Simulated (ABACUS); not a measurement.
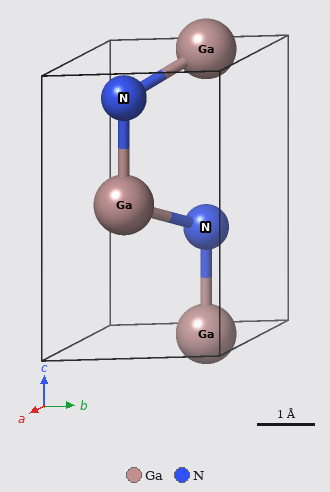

The structure as given in the input (ball-and-stick view of the cell of the calculation, seen slightly off an axis).

**Run report: GaN, band-structure run (part 1 of 2)**

The run: band-structure run of GaN (4 atoms in the cell). Method and program: Kohn-Sham DFT of a periodic cell, LDA-PW92, GBRV ultrasoft 1.5 LDA, no spin polarisation (ABACUS 3.10.1).

The structure derives from an entry of the Crystallography Open Database. It belongs to a series of runs on one base structure; here: bands on the converged density.

Input file:
```
INPUT_PARAMETERS
suffix              GaN
calculation         nscf
basis_type          pw
pseudo_dir          ./
symmetry            -1
dft_functional      LDA_X+LDA_C_PW
ecutwfc             40.0
pseudo_rcut         10
nspin               1
nbands              35
ks_solver           dav
smearing_method     fd
smearing_sigma      0.00367493
scf_thr             1e-08
scf_nmax            100
mixing_type         broyden
mixing_beta         0.7
ecutrho             320.0
init_chg            file
pw_diag_thr         1e-07
out_band            1
kpar                4
```

File STRU:
```
ATOMIC_SPECIES
Ga 69.7230 ga_lda_v1.4.uspp.F.UPF
N 14.0070 n_lda_v1.2.uspp.F.UPF

LATTICE_CONSTANT
6.0093290763

LATTICE_VECTORS
1.0000000000 0.0000000000 0.0000000000
-0.5000000000 0.8660254038 0.0000000000
0.0000000000 0.0000000000 1.6245283019

ATOMIC_POSITIONS
Cartesian

Ga
0.0
2
0.5000000000 0.2886751346 0.8122641509 1 1 1
-0.0000000001 0.5773502692 0.0000000000 1 1 1

N
0.0
2
0.5000000000 0.2886751346 1.4214622642 1 1 1
-0.0000000001 0.5773502692 0.6091981132 1 1 1
```

File KPT:
```
K_POINTS
12
Line
0.00000000 0.00000000 0.00000000 10 // G
0.50000000 0.00000000 0.00000000 10 // M
0.33333333 0.33333333 0.00000000 10 // K
0.00000000 0.00000000 0.00000000 10 // G
0.00000000 0.00000000 0.50000000 10 // A
0.50000000 0.00000000 0.50000000 10 // L
0.33333333 0.33333333 0.50000000 10 // H
0.00000000 0.00000000 0.50000000 1 // A
0.50000000 0.00000000 0.50000000 10 // L
0.50000000 0.00000000 0.00000000 1 // M
0.33333333 0.33333333 0.00000000 10 // K
0.33333333 0.33333333 0.50000000 1 // H
```

Command:
```bash
OMP_NUM_THREADS=1 mpirun -np 4 abacus > log
```

What the program printed:
```
ABACUS v3.10.1

               Atomic-orbital Based Ab-initio Computation at UStc

 ------------------------------------------------------------------------------------

 READING GENERAL INFORMATION
                           global_out_dir = OUT.GaN/
                           global_in_card = INPUT
                               pseudo_dir = ./
                              orbital_dir =
                                    DSIZE = 4
                                    GSIZE = 1

 READING UNITCELL INFORMATION
                                    ntype = 2
                  lattice constant (Bohr) = 6.00933
              lattice constant (Angstrom) = 3.18

 READING ATOM TYPE 1
                               atom label = Ga
                      L=0, number of zeta = 1
                      L=1, number of zeta = 1
                      L=2, number of zeta = 1
             number of atom for this type = 2

 READING ATOM TYPE 2
                               atom label = N
                      L=0, number of zeta = 1
                      L=1, number of zeta = 1
                      L=2, number of zeta = 1
             number of atom for this type = 2

                        TOTAL ATOM NUMBER = 4
CARTESIAN COORDINATES ( UNIT =       6.009329076300 Bohr ).
    atom                   x                   y                   z     mag                  vx                  vy                  vz
tauc_Ga1            0.5000000000        0.2886751346        0.8122641509  0.0000        0.0000000000        0.0000000000        0.0000000000
tauc_Ga2           -0.0000000001        0.5773502692        0.0000000000  0.0000        0.0000000000        0.0000000000        0.0000000000
tauc_N1            0.5000000000        0.2886751346        1.4214622642  0.0000        0.0000000000        0.0000000000        0.0000000000
tauc_N2           -0.0000000001        0.5773502692        0.6091981132  0.0000        0.0000000000        0.0000000000        0.0000000000

                          Volume (Bohr^3) = 305.306
                             Volume (A^3) = 45.2417

 Lattice vectors: (Cartesian coordinate: in unit of a_0)
                   +1                  +0                  +0
                 -0.5           +0.866025                  +0
                   +0                  +0            +1.62453
 Reciprocal vectors: (Cartesian coordinate: in unit of 2 pi/a_0)
                   +1            +0.57735                  -0
                   -0             +1.1547                  -0
                   +0                  -0           +0.615563
 The esolver type has been set to : ksdft_pw

                PAO radial cut off (Bohr) = 10

 Read in pseudopotential file is ga_lda_v1.4.uspp.F.UPF
                     pseudopotential type = US
          exchange-correlation functional = PZ
                 nonlocal core correction = 1
                        valence electrons = 19
                                     lmax = 2
                           number of zeta = 4
                     number of projectors = 6
                           L of projector = 0
                           L of projector = 0
                           L of projector = 1
                           L of projector = 1
                           L of projector = 2
                           L of projector = 2
 XC functional updated to : LDA_X+LDA_C_PW
          exchange-correlation functional = LDA_X+LDA_C_PW
                PAO radial cut off (Bohr) = 10

 Read in pseudopotential file is n_lda_v1.2.uspp.F.UPF
                     pseudopotential type = US
          exchange-correlation functional = PZ
                 nonlocal core correction = 1
                        valence electrons = 5
                                     lmax = 1
                           number of zeta = 2
                     number of projectors = 4
                           L of projector = 0
                           L of projector = 0
                           L of projector = 1
                           L of projector = 1
 XC functional updated to : LDA_X+LDA_C_PW
          exchange-correlation functional = LDA_X+LDA_C_PW
     initial pseudo atomic orbital number = 32

 SETUP THE ELECTRONS NUMBER
            electron number of element Ga = 19
      total electron number of element Ga = 38
             electron number of element N = 5
       total electron number of element N = 10
            AUTOSET number of electrons:  = 48
                           occupied bands = 24
                                   NBANDS = 35
                                   NLOCAL = 36

%%%%%%%%%%%%%%%%%%%%%%%%%%%%%%%%%%%%%%%%%%%%%%%%%%%%%%%%%%%%%%%%%%%%%%%%%%%%%%%%%%%%%%%%%%%%%%%%%%%%%%%%%%
 Warning: the number of valence electrons in pseudopotential > 3 for Ga: [Ar] 3d10 4s2 4p1
 Pseudopotentials with additional electrons can yield (more) accurate outcomes, but may be less efficient.
 If you're confident that your chosen pseudopotential is appropriate, you can safely ignore this warning.
%%%%%%%%%%%%%%%%%%%%%%%%%%%%%%%%%%%%%%%%%%%%%%%%%%%%%%%%%%%%%%%%%%%%%%%%%%%%%%%%%%%%%%%%%%%%%%%%%%%%%%%%%%

 SETUP THE PLANE WAVE BASIS
 energy cutoff for charge/potential (unit:Ry) = 160
            fft grid for charge/potential = [ 25, 25, 40 ]
                        fft grid division = [ 1, 1, 1 ]
        big fft grid for charge/potential = [ 36, 36, 60 ]
                                     nbxx = 77760
                                     nrxx = 25000

 SETUP PLANE WAVES FOR CHARGE/POTENTIAL
                    number of plane waves = 10407
                         number of sticks = 397

 PARALLEL PW FOR CHARGE/POTENTIAL
     PROC   COLUMNS(POT)             PW
        1            397          10407
 --------------- sum -------------------
        1            397          10407
                            number of |g| = 567
                                  max |g| = 146.336
                                  min |g| = 0

 energy cutoff for dense charge/potential (unit:Ry) = 320
      fft grid for dense charge/potential = [ 36, 36, 60 ]
                                     nrxx = 77760

 SETUP PLANE WAVES FOR dense CHARGE/POTENTIAL
                    number of plane waves = 29467
                         number of sticks = 805

 PARALLEL PW FOR dense CHARGE/POTENTIAL
     PROC   COLUMNS(POT)             PW
        1            805          29467
 --------------- sum -------------------
        1            805          29467
                            number of |g| = 1429
                                  max |g| = 292.379
                                  min |g| = 0

----------- Double Check Mixing Parameters Begin ------------
mixing_type: broyden
mixing_beta: 0.7
mixing_gg0: 1
mixing_gg0_min: 0.1
mixing_ndim: 8
----------- Double Check Mixing Parameters End ------------

 SETUP K-POINTS
                                    nspin = 1
                                   nkstot = 93
K-POINTS DIRECT COORDINATES
 KPOINTS    DIRECT_X    DIRECT_Y    DIRECT_Z  WEIGHT
       1  0.00000000  0.00000000  0.00000000  1.0000
       2  0.05000000  0.00000000  0.00000000  1.0000
       3  0.10000000  0.00000000  0.00000000  1.0000
       4  0.15000000  0.00000000  0.00000000  1.0000
       5  0.20000000  0.00000000  0.00000000  1.0000
       6  0.25000000  0.00000000  0.00000000  1.0000
       7  0.30000000  0.00000000  0.00000000  1.0000
       8  0.35000000  0.00000000  0.00000000  1.0000
       9  0.40000000  0.00000000  0.00000000  1.0000
      10  0.45000000  0.00000000  0.00000000  1.0000
      11  0.50000000  0.00000000  0.00000000  1.0000
      12  0.48333333  0.03333333  0.00000000  1.0000
      13  0.46666667  0.06666667  0.00000000  1.0000
      14  0.45000000  0.10000000  0.00000000  1.0000
      15  0.43333333  0.13333333  0.00000000  1.0000
      16  0.41666666  0.16666666  0.00000000  1.0000
      17  0.40000000  0.20000000  0.00000000  1.0000
      18  0.38333333  0.23333333  0.00000000  1.0000
      19  0.36666666  0.26666666  0.00000000  1.0000
      20  0.35000000  0.30000000  0.00000000  1.0000
      21  0.33333333  0.33333333  0.00000000  1.0000
      22  0.30000000  0.30000000  0.00000000  1.0000
      23  0.26666666  0.26666666  0.00000000  1.0000
      24  0.23333333  0.23333333  0.00000000  1.0000
      25  0.20000000  0.20000000  0.00000000  1.0000
      26  0.16666666  0.16666666  0.00000000  1.0000
      27  0.13333333  0.13333333  0.00000000  1.0000
      28  0.10000000  0.10000000  0.00000000  1.0000
      29  0.06666667  0.06666667  0.00000000  1.0000
      30  0.03333333  0.03333333  0.00000000  1.0000
[... 63 further k points ...]

           k-point number in this process = 24
       minimum distributed K point number = 23

[... K-POINTS CARTESIAN COORDINATES: 24 rows ...]

[... K-POINTS DIRECT COORDINATES: 24 rows ...]

 SETUP PLANE WAVES FOR WAVE FUNCTIONS
     energy cutoff for wavefunc (unit:Ry) = 40
              fft grid for wave functions = [ 25, 25, 40 ]
                    number of plane waves = 1785
                         number of sticks = 121

 PARALLEL PW FOR WAVE FUNCTIONS
     PROC   COLUMNS(POT)             PW
        1            121           1785
 --------------- sum -------------------
        1            121           1785

 SETUP NONLOCAL PSEUDOPOTENTIALS IN PLANE WAVE BASIS
 Ga non-local projectors:
 projector 1 L=0
 projector 2 L=0
 projector 3 L=1
 projector 4 L=1
 projector 5 L=2
 projector 6 L=2
 N non-local projectors:
 projector 1 L=0
 projector 2 L=0
 projector 3 L=1
 projector 4 L=1
      TOTAL NUMBER OF NONLOCAL PROJECTORS = 52

 Init Non-Local PseudoPotential table :
 Init Non-Local-Pseudopotential done.

                                     npwx = 1326

 Make real space PAO into reciprocal space.
       max mesh points in Pseudopotential = 693
     dq(describe PAO in reciprocal space) = 0.01
                                    max q = 763

 number of pseudo atomic orbitals for Ga is 4
WARNING: norm of atomic wavefunction # 4 of atomic type Ga is 0.999973, renormalized

 number of pseudo atomic orbitals for N is 2
WARNING: norm of atomic wavefunction # 2 of atomic type N is 0.999999, renormalized

 -------------------------------------------
 NONSELF-CONSISTENT
 -------------------------------------------
                                 init_chg = file
 try to read charge from file
 Read in the charge density: OUT.GaN//GaN-CHARGE-DENSITY.restart
```

The ABACUS run behind this: 4 atoms in its input, one SCF iteration, on 4 MPI ranks of Intel Xeon Platinum 8488C (Sapphire Rapids).
